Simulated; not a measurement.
## Single-point calculation of B$_{4}$O$_{5}$

- system: B$_{4}$O$_{5}$
- method: RKS PBE0-D4/def2-TZVP

The geometry comes from this level: PBE-D4/def2-SVP. Figures and captions count atoms from 1; the log counts them from 0 in places.

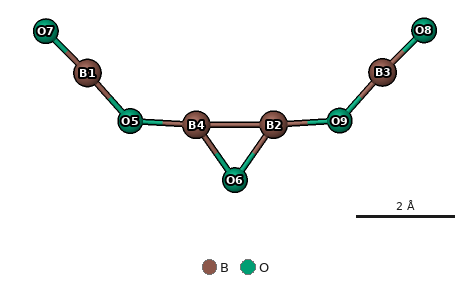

*The input geometry (ball-and-stick view, seen at a tilt; atoms are numbered from 1 in the order of the input).*

Bond lengths as drawn: B–B 1.58 Å and B–O 1.22 to 1.40 Å.

## Input file
```yaml
crystal:
  periodic: [false, false, false]
  atoms:
    - {symbol: B, position_ang: [-2.576892, -1.638463, -0.279600]}
    - {symbol: B, position_ang: [0.965550, 0.111340, 0.055962]}
    - {symbol: B, position_ang: [1.877620, 2.404056, 0.321186]}
    - {symbol: B, position_ang: [-0.200934, -0.947716, -0.101415]}
    - {symbol: O, position_ang: [-1.254096, -1.791812, -0.233022]}
    - {symbol: O, position_ang: [1.160047, -1.268272, -0.067755]}
    - {symbol: O, position_ang: [-3.793396, -1.564495, -0.329758]}
    - {symbol: O, position_ang: [1.915535, 3.617374, 0.440635]}
    - {symbol: O, position_ang: [1.906557, 1.077989, 0.193749]}
basis:
  gaussian: {orbitals: def2-TZVP, initial_orbitals: start.molden}
hamiltonian: {xc: pbe0, dispersion: d4}
scf: {omitted_lower_state_checks: [starts]}
output: {forces: true, orbitals: {seedname: orbitals}}
```

Run as:
```bash
dft run in.yaml --threads 4 --pin off --events-out ev --progress --plain --max-ram 4787MiB
```

## Output
```
Functional definition: PBE0
  name "PBE0"
  cite "Adamo & Barone, J. Chem. Phys. 110, 6158 (1999) doi:10.1063/1.478522"
  cite "Perdew, Burke & Ernzerhof, Phys. Rev. Lett. 77, 3865 (1996) doi:10.1103/PhysRevLett.77.3865"
  parent pbe
  parameter a = 0.25
  parameter kappa = 0.804
  parameter beta = 0.06672455060314922
  exchange = (1 - a)*pbe_x(kappa = kappa, mu = beta*pi^2/3) + a*exact_x
  correlation = pbe_c(beta = beta)
these checks for a lower state are left out or cut short: starts
1431 factors; their error is unknown
mean field evaluation 1: about -12931.2610 eV, gradient 2.2e2 eV
mean field evaluation 2: about -12938.0376 eV, gradient 6.9e0 eV
mean field evaluation 4: about -12938.2092 eV, gradient 3.4e-1 eV
mean field evaluation 8: about -12938.2095 eV, gradient 1.6e-5 eV
mean field -12938.20946110 eV, -475.4704278621 hartree, gradient 1.6e-5 eV, S^2 0.000000; 0 other end points of the search recorded, 0 dependent functions left out
the calculation of the forces begins
reference -12938.20950335 eV, -475.4704294146 hartree; 30, 30 occupied and 249, 249 virtual orbitals, 1431 factors
Total energy: -12938.38063799 eV, -475.4767184969 hartree
Atom 0 at    -2.576892    -1.638463    -0.279600 Å, force    -0.615795     0.010253    -0.031924 eV/Å
Atom 1 at     0.965550     0.111340     0.055962 Å, force     0.099104    -0.481371    -0.041063 eV/Å
Atom 2 at     1.877620     2.404056     0.321186 Å, force     0.033991     0.605536     0.059228 eV/Å
Atom 3 at    -0.200934    -0.947716    -0.101415 Å, force     0.473011    -0.142995     0.008128 eV/Å
Atom 4 at    -1.254096    -1.791812    -0.233022 Å, force    -0.146311     0.336481     0.028380 eV/Å
Atom 5 at     1.160047    -1.268272    -0.067755 Å, force    -0.630921     0.693441     0.036332 eV/Å
Atom 6 at    -3.793396    -1.564495    -0.329758 Å, force     1.160038    -0.044758     0.052003 eV/Å
Atom 7 at     1.915535     3.617374     0.440635 Å, force    -0.056802    -1.154093    -0.114190 eV/Å
Atom 8 at     1.906557     1.077989     0.193749 Å, force    -0.316315     0.177507     0.003106 eV/Å
Dipole moment:     0.400684    -0.436827    -0.023413 e Å
Checks for a lower state left out: starts
```

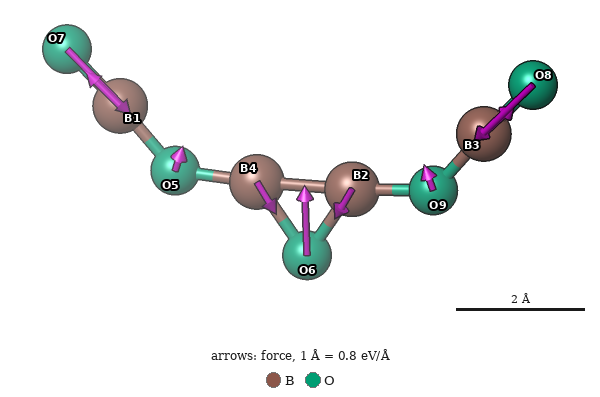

*Forces on the atoms as pink arrows (ball-and-stick view, seen at a tilt; atoms are numbered from 1 in the order of the input).*

The largest act on O7, O8 (1.16 eV/Å); O6 (0.94 eV/Å); B1 (0.62 eV/Å); B3 (0.61 eV/Å), among others. The geometry is not a stationary point of this energy.

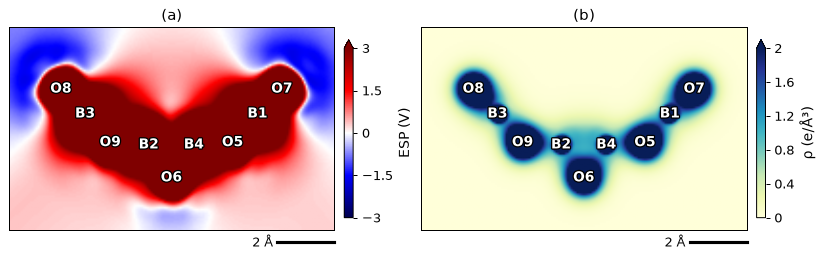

*(a) molecular electrostatic potential; (b) total electron density on the molecular plane.*

Atoms in the plane: B and O. B–O (1.22 Å): ρ is about 3 e/Å³ halfway. B–O (1.33 Å): ρ is about 2.2 e/Å³ halfway. B–O (1.40 Å): ρ at the midpoint is about 2 e/Å³.

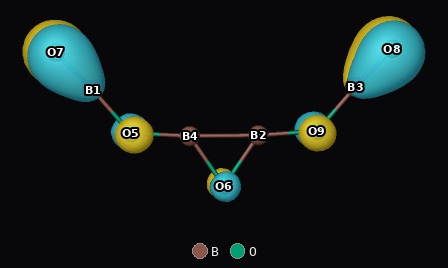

*The HOMO−1 at ±0.15 Å⁻³ᐟ² (yellow and cyan are the two phases), seen face on.*

Its energy is −10.07 eV.

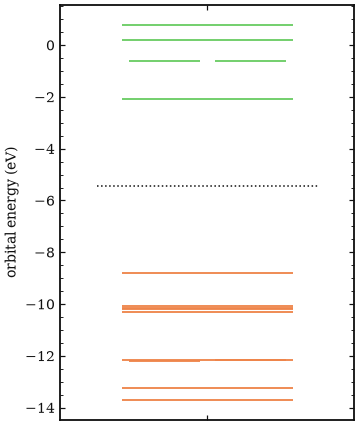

*Orbital energies near the frontier; the dotted line parts filled from empty levels, and levels within 0.02 eV of each other stand side by side.*

Highest filled −8.79 eV, lowest empty −2.10 eV, 6.69 eV apart.

## Key numbers

```json
{"quantity": "outcome", "value": "converged"}
{"quantity": "total energy", "value": "−12938.3806 eV"}
{"quantity": "mean-field energy", "value": "−12938.2095 eV"}
{"quantity": "dispersion energy", "value": "−0.1711 eV"}
{"quantity": "SCF solution under orbital rotations", "value": "stable"}
{"quantity": "HOMO", "value": "−8.79 eV"}
{"quantity": "LUMO", "value": "−2.10 eV"}
{"quantity": "largest force (length of the vector)", "value": "1.162 eV/Å"}
{"quantity": "dipole moment", "value": "2.85 D"}
{"quantity": "hardware", "value": "4 threads of Arm Neoverse V1, 23 GiB of memory available, shared host"}
{"quantity": "wall time", "value": "6 s (CPU time 22 s)"}
{"quantity": "peak memory", "value": "0.79 GiB"}
```
